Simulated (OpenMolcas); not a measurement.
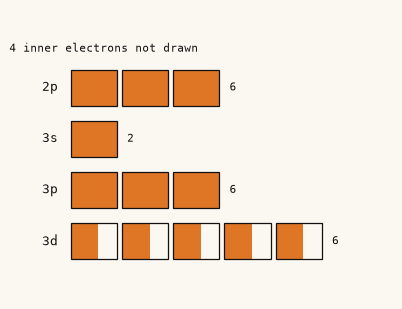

The outer shells of the leading configuration of the lowest level: a box for each of the 2l + 1 orbitals, shaded by the share of the shell that is filled, with the electron count at the right.

# Multiconfigurational calculation for Co³⁺ (part 1 of 2)

- system: Co³⁺, among 6 point charges of −1.2 e at 1.92 Å, octahedron (Oh), whose field is part of the energies.
- method: state-averaged CASSCF, active space 6 electrons in the shell 3d, basis ANO-RCC-VDZP, DKH2 scalar Hamiltonian, spin-orbit coupling by RASSI with atomic mean-field integrals (OpenMolcas)

Input file:
```
&GATEWAY
Coord
1

Co 0.0 0.0 0.0
Basis=ANO-RCC-VDZP
Group=XYZ
NoMove
AngMom=0.0 0.0 0.0
AMFI
XField
3 Angstrom 0
1.920000 0.000000 0.000000 -1.200000
0.000000 1.920000 0.000000 -1.200000
0.000000 0.000000 1.920000 -1.200000
&SEWARD
&RASSCF
FileOrb=start.orb
Symmetry=1
Spin=5
nActEl=6 0 0
Inactive=3 6
Ras2=5 0
CIRoot=5 5 1
SDav=5
CIMx=300
Iter=120 100
PrWF=0.3
OrbListing=Nothing
MaxOrb=0
>>> COPY $Project.JobIph JOB001
&RASSCF
FileOrb=start.orb
Symmetry=1
Spin=3
nActEl=6 0 0
Inactive=3 6
Ras2=5 0
CIRoot=45 45 1
SDav=45
CIMx=300
Iter=120 100
PrWF=0.3
OrbListing=Nothing
MaxOrb=0
>>> COPY $Project.JobIph JOB002
&RASSCF
FileOrb=start.orb
Symmetry=1
Spin=1
nActEl=6 0 0
Inactive=3 6
Ras2=5 0
CIRoot=50 50 1
SDav=50
CIMx=300
Iter=120 100
PrWF=0.3
OrbListing=Nothing
MaxOrb=0
>>> COPY $Project.JobIph JOB003
&RASSI
NrOfJobIphs=3 5 45 50
1 2 3 4 5
1 2 3 4 5 6 7 8 9 10 11 12 13 14 15 16 17 18 19 20 21 22 23 24 25 26 27
28 29 30 31 32 33 34 35 36 37 38 39 40 41 42 43 44 45
1 2 3 4 5 6 7 8 9 10 11 12 13 14 15 16 17 18 19 20 21 22 23 24 25 26 27
28 29 30 31 32 33 34 35 36 37 38 39 40 41 42 43 44 45 46 47 48 49 50
IphNames
JOB001
JOB002
JOB003
EJob
SpinOrbit
DIPRint=1.0
SOCoupling=1000.0
Subsets=2
Property=9
'ANGMOM' 1 'ANGMOM' 2 'ANGMOM' 3 'MLTPL  1' 1 'MLTPL  1' 2 'MLTPL  1' 3
'AMFI' 1 'AMFI' 2 'AMFI' 3
SOProperty=3
'ANGMOM' 1 'ANGMOM' 2 'ANGMOM' 3
```

The file start.orb holds starting orbitals from an earlier step. A driver script formed the levels outside the program, from RASSI's spin-orbit matrix and the active-space energies, averaged over the components of each term or state.

Command:
```bash
OMP_NUM_THREADS=1 MOLCAS_MEM=1689 MOLCAS_PROJECT=a pymolcas a.inp > a.log  # once for each step of the input, in one work folder
```

Log (extracts):
```
--- SEWARD ---
Basis set label: CO.ANO-RCC...5S4P2D1F.

      Electronic valence basis set:
      ------------------
      Associated Effective Charge  27.000000 au
      Associated Actual Charge     27.000000 au
      Nuclear Model: Point charge

      Shell  nPrim  nBasis  Cartesian Spherical Contaminant
         s      21       5        X
         p      15       4        X
         d      10       2                 X
         f       6       1                 X
                  Relativistic Douglas-Kroll-Hess integrals:
                    - DKH order of Hamiltonian: 2
                    - DKH order of Properties : 0
                  Atomic mean-field integrals
--- RASSCF ---
Wave function specifications:
      -----------------------------

      Number of closed shell electrons          18
      Number of electrons in active shells       6
      Max number of holes in RAS1 space          0
      Max nr of electrons in RAS3 space          0
      Number of inactive orbitals                9
      Number of active orbitals                  5
      Number of secondary orbitals              20
      Spin quantum number                      2.0
      State symmetry                             1
Orbital specifications:
      -----------------------

      Symmetry species                           1   2
                                                ag  au
      Frozen orbitals                            0   0
      Inactive orbitals                          3   6
      Active orbitals                            5   0
      RAS1 orbitals                              0   0
      RAS2 orbitals                              5   0
      RAS3 orbitals                              0   0
      Secondary orbitals                         7  13
      Deleted orbitals                           0   0
      Number of basis functions                 15  19
      Number of CSFs                             5
      Number of root(s) required                 5
      Iter CI   SX   CI       RASSCF       Energy    max ROT     max BLB   max BLB  Level Ln srch  Step   QN
          iter iter root      energy       change     param      element    value   shift minimum  type update
 Nr of preliminary CI iterations:   1
      Total energies have been shifted. Add                -1000.00 au
        1   1    6    0  -395.46670470    0.00E+00  -1.74E-01*   6  13 1  4.96E-01*  0.00   0.00    SX    NO
        2   1    5    0  -395.74264302   -2.76E-01*  6.47E-02    6  12 2  3.53E-01*  0.28   0.00    SX    NO
        3   1    5    0  -395.78593702   -4.33E-02*  4.03E-02    6  12 2 -1.28E-01*  0.05   0.00    SX    NO
        4   1    5    0  -395.79396030   -8.02E-03*  2.51E-02    6  12 2  8.92E-02*  0.18   0.00    SX    NO
        5   1    5    0  -395.79774029   -3.78E-03*  9.12E-03    6  12 2 -5.32E-02*  0.10   0.63    QN   YES
        6   1    4    0  -395.79979492   -2.05E-03*  1.46E-04    6  12 2 -1.28E-03*  0.13   1.02    QN   YES
        7   1    3    0  -395.79979561   -6.92E-07* -7.97E-06    5  11 2 -6.29E-05   0.13   1.02    QN   YES
        8   1    3    0  -395.79979561   -1.84E-09   2.25E-06    6  12 2 -5.14E-06   0.13   1.16    QN   YES
      Convergence after  8 iterations
        9   1    3    0  -395.79979561   -4.84E-11   2.25E-06    6  12 2  3.35E-07   0.13   1.16    QN   YES
      Natural orbitals and occupation numbers for root  1
      sym 1:   1.000000   2.000000   1.000000   1.000000   1.000000
      Natural orbitals and occupation numbers for root  2
      sym 1:   1.000000   1.000000   1.000000   2.000000   1.000000
      Natural orbitals and occupation numbers for root  3
      sym 1:   2.000000   1.000000   1.000000   1.000000   1.000000
::    RASSCF root number  1 Total energy:  -1395.80482968
::    RASSCF root number  2 Total energy:  -1395.80482968
::    RASSCF root number  3 Total energy:  -1395.80482968
::    RASSCF root number  4 Total energy:  -1395.79224451
::    RASSCF root number  5 Total energy:  -1395.79224451
--- RASSCF ---
Wave function specifications:
      -----------------------------

      Number of closed shell electrons          18
      Number of electrons in active shells       6
      Max number of holes in RAS1 space          0
      Max nr of electrons in RAS3 space          0
      Number of inactive orbitals                9
      Number of active orbitals                  5
      Number of secondary orbitals              20
      Spin quantum number                      1.0
      State symmetry                             1
Orbital specifications:
      -----------------------

      Symmetry species                           1   2
                                                ag  au
      Frozen orbitals                            0   0
      Inactive orbitals                          3   6
      Active orbitals                            5   0
      RAS1 orbitals                              0   0
      RAS2 orbitals                              5   0
      RAS3 orbitals                              0   0
      Secondary orbitals                         7  13
      Deleted orbitals                           0   0
      Number of basis functions                 15  19
      Number of CSFs                            45
      Number of root(s) required                45
      Iter CI   SX   CI       RASSCF       Energy    max ROT     max BLB   max BLB  Level Ln srch  Step   QN
          iter iter root      energy       change     param      element    value   shift minimum  type update
 Nr of preliminary CI iterations:   1
      Total energies have been shifted. Add                -1000.00 au
        1   1    3    0  -395.62062175    0.00E+00  -9.77E-03    8  15 1 -2.16E-02*  0.13   0.00    SX    NO
        2   1    5    0  -395.62123262   -6.11E-04*  4.13E-03    6  10 2 -1.98E-02*  0.11   0.00    SX    NO
        3   1    5    0  -395.62135046   -1.18E-04*  3.03E-03    6  10 2  9.45E-03*  0.12   0.00    SX    NO
        4   1    4    0  -395.62139647   -4.60E-05*  1.87E-03    6  10 2 -6.60E-03*  0.11   0.00    SX    NO
        5   1    4    0  -395.62141491   -1.84E-05*  7.37E-04    6  10 2  4.14E-03*  0.12   0.61    QN   YES
        6   1    3    0  -395.62142796   -1.30E-05* -5.43E-06    7  14 1 -1.68E-05   0.11   1.01    QN   YES
        7   1    2    0  -395.62142796   -4.42E-10   3.20E-07    6  10 2 -2.15E-06   0.11   1.04    QN   YES
      Convergence after  7 iterations
        8   1    2    0  -395.62142796   -4.32E-12   3.20E-07    6  10 2 -3.28E-07   0.11   1.04    QN   YES
      Natural orbitals and occupation numbers for root  1
      sym 1:   0.408824   1.665545   1.682400   1.229430   1.013801
      Natural orbitals and occupation numbers for root  2
      sym 1:   0.558931   1.335752   1.688422   1.561090   0.855805
      Natural orbitals and occupation numbers for root  3
      sym 1:   0.536614   1.576558   1.689956   1.317504   0.879367
::    RASSCF root number  1 Total energy:  -1395.69193887
::    RASSCF root number  2 Total energy:  -1395.69193887
::    RASSCF root number  3 Total energy:  -1395.69193887
::    RASSCF root number  4 Total energy:  -1395.68804248
::    RASSCF root number  5 Total energy:  -1395.68804248
::    RASSCF root number  6 Total energy:  -1395.68804248
::    RASSCF root number  7 Total energy:  -1395.68254967
::    RASSCF root number  8 Total energy:  -1395.68254967
::    RASSCF root number  9 Total energy:  -1395.68254967
::    RASSCF root number 10 Total energy:  -1395.67984476
::    RASSCF root number 11 Total energy:  -1395.67984476
::    RASSCF root number 12 Total energy:  -1395.67198960
::    RASSCF root number 13 Total energy:  -1395.67198960
::    RASSCF root number 14 Total energy:  -1395.67198960
::    RASSCF root number 15 Total energy:  -1395.66609167
::    RASSCF root number 16 Total energy:  -1395.66609167
::    RASSCF root number 17 Total energy:  -1395.66609167
::    RASSCF root number 18 Total energy:  -1395.66258048
::    RASSCF root number 19 Total energy:  -1395.66258048
::    RASSCF root number 20 Total energy:  -1395.66258048
::    RASSCF root number 21 Total energy:  -1395.66254421
::    RASSCF root number 22 Total energy:  -1395.65750079
::    RASSCF root number 23 Total energy:  -1395.65750079
::    RASSCF root number 24 Total energy:  -1395.65750079
::    RASSCF root number 25 Total energy:  -1395.65181840
::    RASSCF root number 26 Total energy:  -1395.65181840
::    RASSCF root number 27 Total energy:  -1395.64654840
::    RASSCF root number 28 Total energy:  -1395.64648536
::    RASSCF root number 29 Total energy:  -1395.64648536
::    RASSCF root number 30 Total energy:  -1395.64648536
--- RASSCF ---
Wave function specifications:
      -----------------------------

      Number of closed shell electrons          18
      Number of electrons in active shells       6
      Max number of holes in RAS1 space          0
      Max nr of electrons in RAS3 space          0
      Number of inactive orbitals                9
      Number of active orbitals                  5
      Number of secondary orbitals              20
      Spin quantum number                      0.0
      State symmetry                             1
Orbital specifications:
      -----------------------

      Symmetry species                           1   2
                                                ag  au
      Frozen orbitals                            0   0
      Inactive orbitals                          3   6
      Active orbitals                            5   0
      RAS1 orbitals                              0   0
      RAS2 orbitals                              5   0
      RAS3 orbitals                              0   0
      Secondary orbitals                         7  13
      Deleted orbitals                           0   0
      Number of basis functions                 15  19
      Number of CSFs                            50
      Number of root(s) required                50
      Iter CI   SX   CI       RASSCF       Energy    max ROT     max BLB   max BLB  Level Ln srch  Step   QN
          iter iter root      energy       change     param      element    value   shift minimum  type update
 Nr of preliminary CI iterations:   1
      Total energies have been shifted. Add                -1000.00 au
        1   1    3    0  -395.53264662    0.00E+00   3.84E-03    4  13 1 -8.70E-03*  0.11   0.00    SX    NO
        2   1    5    0  -395.53279632   -1.50E-04* -1.62E-03    6  10 2 -9.69E-03*  0.10   0.00    SX    NO
        3   1    4    0  -395.53282653   -3.02E-05*  1.19E-03    6  10 2  4.75E-03*  0.11   0.00    SX    NO
        4   1    4    0  -395.53283859   -1.21E-05* -7.54E-04    6  10 2 -3.35E-03*  0.10   0.00    SX    NO
        5   1    4    0  -395.53284363   -5.03E-06*  2.99E-04    6  10 2  2.14E-03*  0.11   0.61    QN   YES
        6   1    2    0  -395.53284735   -3.72E-06* -1.24E-06    4  13 1 -4.01E-06   0.10   1.00    QN   YES
        7   1    2    0  -395.53284735   -4.80E-11   8.97E-08    6  10 2 -8.26E-07   0.10   1.07    QN   YES
      Convergence after  7 iterations
        8   1    2    0  -395.53284735    9.09E-13   8.97E-08    6  10 2 -9.06E-08   0.10   1.07    QN   YES
      Natural orbitals and occupation numbers for root  1
      sym 1:   0.220150   1.853233   1.853233   1.853233   0.220150
      Natural orbitals and occupation numbers for root  2
      sym 1:   0.416277   1.234896   1.907292   1.654115   0.787420
      Natural orbitals and occupation numbers for root  3
      sym 1:   0.801794   1.214221   1.897491   1.684480   0.402015
::    RASSCF root number  1 Total energy:  -1395.64220310
::    RASSCF root number  2 Total energy:  -1395.63623652
::    RASSCF root number  3 Total energy:  -1395.63623652
::    RASSCF root number  4 Total energy:  -1395.63623652
::    RASSCF root number  5 Total energy:  -1395.63041492
::    RASSCF root number  6 Total energy:  -1395.63041492
::    RASSCF root number  7 Total energy:  -1395.63041492
::    RASSCF root number  8 Total energy:  -1395.62307027
::    RASSCF root number  9 Total energy:  -1395.62307027
::    RASSCF root number 10 Total energy:  -1395.62148984
::    RASSCF root number 11 Total energy:  -1395.62037905
::    RASSCF root number 12 Total energy:  -1395.62037905
::    RASSCF root number 13 Total energy:  -1395.62037905
::    RASSCF root number 14 Total energy:  -1395.61987125
::    RASSCF root number 15 Total energy:  -1395.61691413
::    RASSCF root number 16 Total energy:  -1395.61691413
::    RASSCF root number 17 Total energy:  -1395.61691413
::    RASSCF root number 18 Total energy:  -1395.61312315
::    RASSCF root number 19 Total energy:  -1395.61312315
::    RASSCF root number 20 Total energy:  -1395.60692445
::    RASSCF root number 21 Total energy:  -1395.60692445
::    RASSCF root number 22 Total energy:  -1395.60692445
::    RASSCF root number 23 Total energy:  -1395.58335236
::    RASSCF root number 24 Total energy:  -1395.57502800
::    RASSCF root number 25 Total energy:  -1395.57502800
::    RASSCF root number 26 Total energy:  -1395.57502800
::    RASSCF root number 27 Total energy:  -1395.56374976
::    RASSCF root number 28 Total energy:  -1395.56374976
::    RASSCF root number 29 Total energy:  -1395.53613817
::    RASSCF root number 30 Total energy:  -1395.53398151
```

(Continued in part 2.) Outcome of the run: converged.

Run time: the OpenMolcas run behind this took 25 s on one thread (processor not recorded).
